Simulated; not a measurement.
# Rh_Be in Be₃N₂: formation energy and charge states

Rh on a Be site (Rh_Be) in Be₃N₂ (P6₃/mmc), in a supercell of 120 atoms, by PBEsol. Formation energies are given with chemical potentials of the pure elements. For Be that is the Be-rich limit. Other conditions shift all charge states alike, by an amount that depends on the compounds of Rh too. Each straight piece belongs to one charge state, whose charge is the slope; dots mark the transition levels.

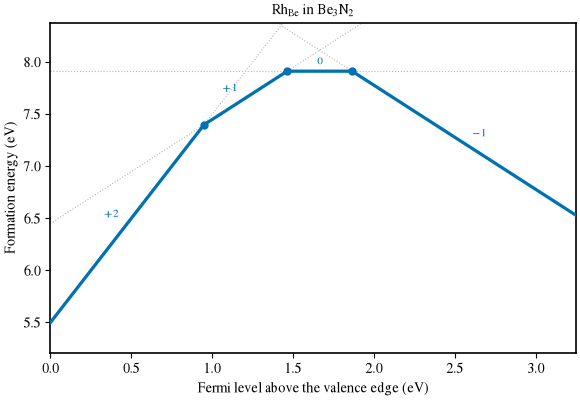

**Which charge state is the lowest with the Fermi level 0.6 eV above the valence edge, and what does the defect cost there?** +2, at 6.70 eV.

**Where is the level ε(+1/0)?** 1.46 eV above the valence edge, which is 1.78 eV below the conduction edge.

Charge states from +2 to −1 were run. The corrections for finite cell size reach 1.33 eV. PBEsol gives a gap of 3.25 eV, probably less than the measured one, and it can misplace deep levels by several tenths of an eV. The chemical potential of Rh is that of the pure element; where a compound with the host's elements holds it more firmly, the true limit is lower, which raises all these energies alike and leaves the levels alone. Whether Be₃N₂ takes this structure at room conditions isn't tested here.

Unless a measurement is named, the values are calculated.

Measured cost of this study's runs, whether or not they are used above, all on 8 threads of Arm Neoverse V2, shared host:

| run | level | formula | atoms | charge | k-mesh | cutoff | runs | wall time |
| --- | --- | --- | --- | --- | --- | --- | --- | --- |
| cell relaxation | PBEsol | Be3N2 | 10 | 0 | 11×11×3 | 420 eV | 1 | 2.5 s |
| DFPT phonons | PBEsol | Be3N2 | 10 | 0 | 10×10×3 | 420 eV | 1 | 34 s |
| SCF | PBEsol | Be3N2 | 10 | 0 | 11×11×3 | 420 eV | 1 | 0.55 s |
| SCF | PBEsol | Be3N2 | 120 | 0 | 1×1×1 | 420 eV | 1 | 2.7 s |
| relaxation of atoms | PBEsol | Be3N2 | 120 | 0 | 1×1×1 | 420 eV | 2 | 6.2 to 35 s each |
| relaxation of atoms | PBEsol | Be71RhN48 | 120 | -1 to +1 | 1×1×1 | 420 eV | 2 | 2.3 to 5.9 min each |
| relaxation of atoms | PBEsol, spin-polarised | Be71RhN48 | 120 | -1 to +2 | 1×1×1 | 420 eV | 8 | 95 s to 9.6 min each |
| relaxation of atoms | PBEsol | Be3N2 | 30 | 0 | 2×2×1 | 420 eV | 1 | 3.9 s |
| SCF and bands | PBEsol | Be3N2 | 10 | 0 | 11×11×3 | 420 eV | 2 | 2.9 to 3.4 s each |
| SCF, from a saved state | PBEsol | Be71RhN48 | 120 | -1 to +1 | 2×2×2 | 420 eV | 2 | 74 to 90 s each |
| SCF, from a saved state | PBEsol, spin-polarised | Be71RhN48 | 120 | 0 | 2×2×2 | 420 eV | 8 | 2.7 to 4.4 min each |
| SCF and fields at the nuclei, from a saved state | PBEsol, spin-polarised | Be71RhN48 | 120 | -1 to +2 | 2×2×2 | 420 eV | 8 | 2.3 to 2.8 min each |
| SCF | PBEsol | Be3N2 | 30 | 0 | 4×4×2 | 420 eV | 1 | 3.1 s |
| place-levels (post-processing) | PBEsol | Be71RhN48 | 120 | 0 | – | – | 1 | 2 s |

Each time is that of one step. Some steps read the files of earlier runs, which need not all be listed here.
